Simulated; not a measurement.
# Relaxation around Sr on the Al site in AlAs

Sr on the Al site in AlAs, a crystal with space group F4̄3m: charge state −1, in a supercell of 54 atoms. The atoms were relaxed with r²SCAN.

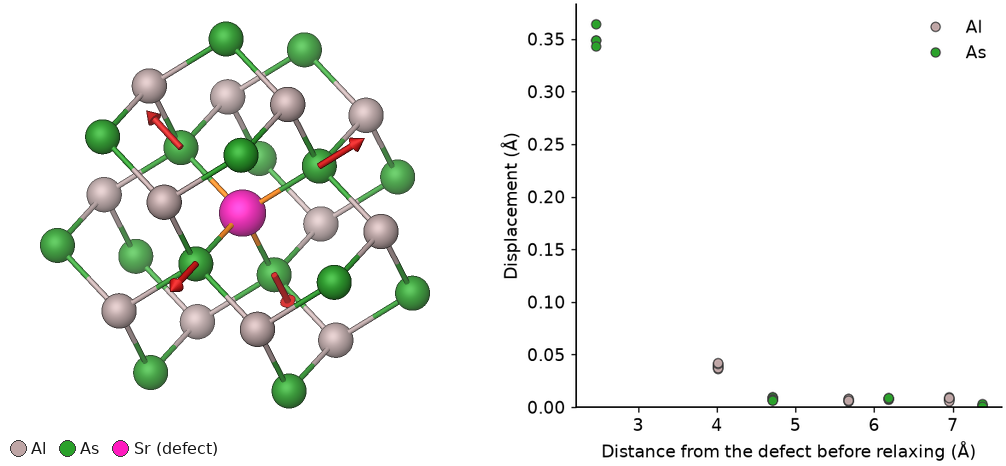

Left: the surroundings of the defect before relaxing, with arrows 4 times as long as the displacements. Right: how far each other atom moves.

The nearest neighbours of the Sr atom are four As. Their distance from it grows from 2.46 to 2.81 Å on average. The largest displacement of another atom is 0.36 Å; beyond 6.0 Å, half the shortest distance between a defect and its periodic image, no atom moves by more than 0.01 Å.

Run time: 7.7 min on 4 threads of Arm Neoverse V2, shared host (relaxation of atoms, r2SCAN, SrAl26As27, 54 atoms, charge -1, k-mesh 2×2×2, cutoff 500 eV).
